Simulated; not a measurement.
# Bilayer HgIBr as photoemission might map it

Two sheets of HgIBr, cut from the crystal (space group Cmc2₁), with relaxed atoms (a = 4.363 Å and b = 4.363 Å in the plane at 70.5°). On the left, the states along lines of the zone; on the right, cuts at fixed wave vector, each scaled to its own maximum. Computed with PBEsol (a plane-wave cutoff of 420 eV and 6 × 6 × 1 k-points). Zero is the highest filled state on the path.

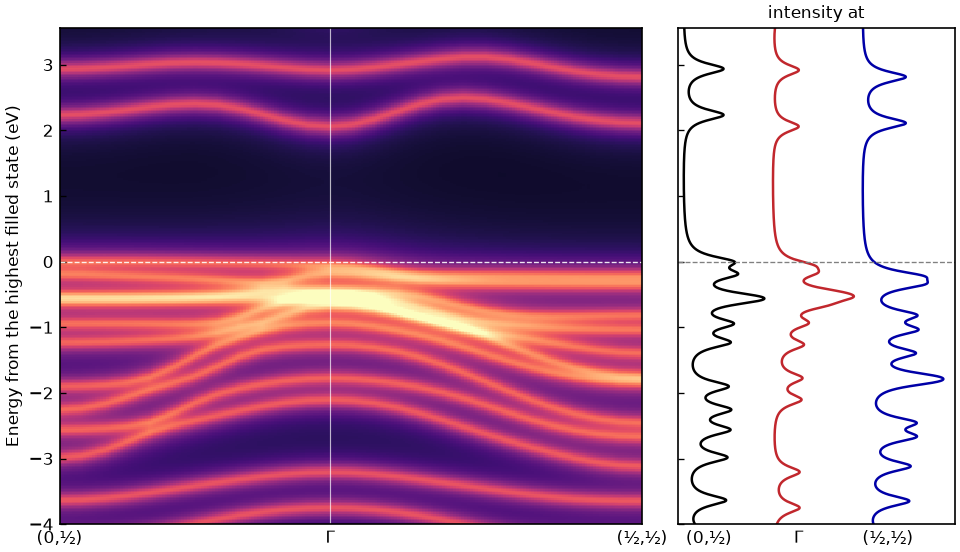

The highest filled state on the path lies at (0,½), the lowest empty one at Γ: an indirect gap of 2.06 eV, with 2.12 eV for the smallest vertical step, at Γ. The two differ so little that spin–orbit coupling, another lattice constant or another functional could make the gap direct. The layer is polar: the vacuum levels on its two sides differ by 1.1 eV, and that field shifts the states of one face against those of the other. The curve at Γ has its uppermost filled peaks at −0.15, −0.53 and −0.93 eV.

For this picture levels are drawn 200 meV wide (full width at half height), and joined by number between the computed points, so a crossing can look like a narrow gap; bright means much weight. Labels in brackets are fractions of the surface cell's reciprocal vectors. Kohn–Sham levels stand in for the energies that photoemission would measure, and matrix elements, which fade or hide some bands in a real spectrum, are left out. Photoemission itself sees only the part below zero. Whether HgIBr takes this crystal structure at room conditions isn't tested here. Gaps from this functional are too small as a rule. Spin–orbit coupling is left out; a second run with it takes the gap on the mesh from 2.06 to 1.84 eV.

Measured cost: 44 s on 4 threads of Intel Xeon Platinum 8259CL at 2.50GHz (Skylake/Cascade Lake), shared host (SCF, states at listed k-points, fields at the nuclei and DOS, PBEsol, HgIBr, 6 atoms, k-mesh 6×6×1, cutoff 420 eV).
